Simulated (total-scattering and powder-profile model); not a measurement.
# Mg₃Cd: the same powder, randomly packed and textured

Mg₃Cd in the tetragonal space group I4/mmm, with a = 4.476 Å and c = 8.634 Å (computed by DFT). The lines were simulated for Cu Kα₁ and Kα₂ radiation, once for crystallites that point in all directions alike and once for a sample with a preferred orientation. Lines that stand closer than their width are drawn as one, and each pattern is scaled to its own strongest.

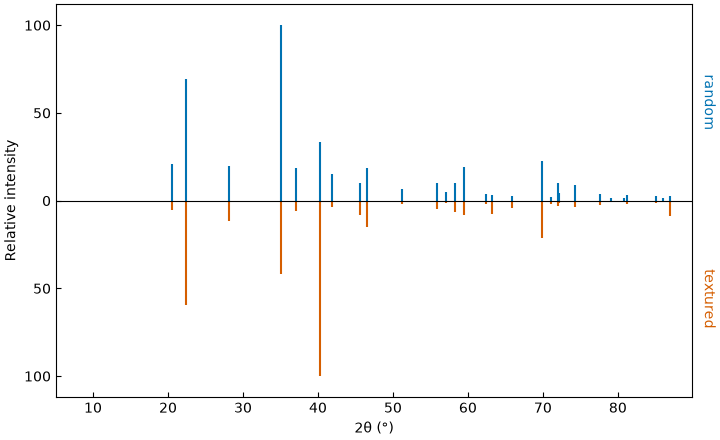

(200) at 40.3° changes most, from 34 % to 100 % of the strongest peak. The texture follows the March–Dollase function with parameter 0.5, under 1: crystallites lie mostly with (100) planes parallel to the sample's surface, as plates do, and reflections of planes near to them gain. Positions don't change, so such a pattern still fits the lattice but not the intensities that the structure alone would give. The structure is taken as given: this run doesn't tell whether it is the form that the compound takes at room conditions.
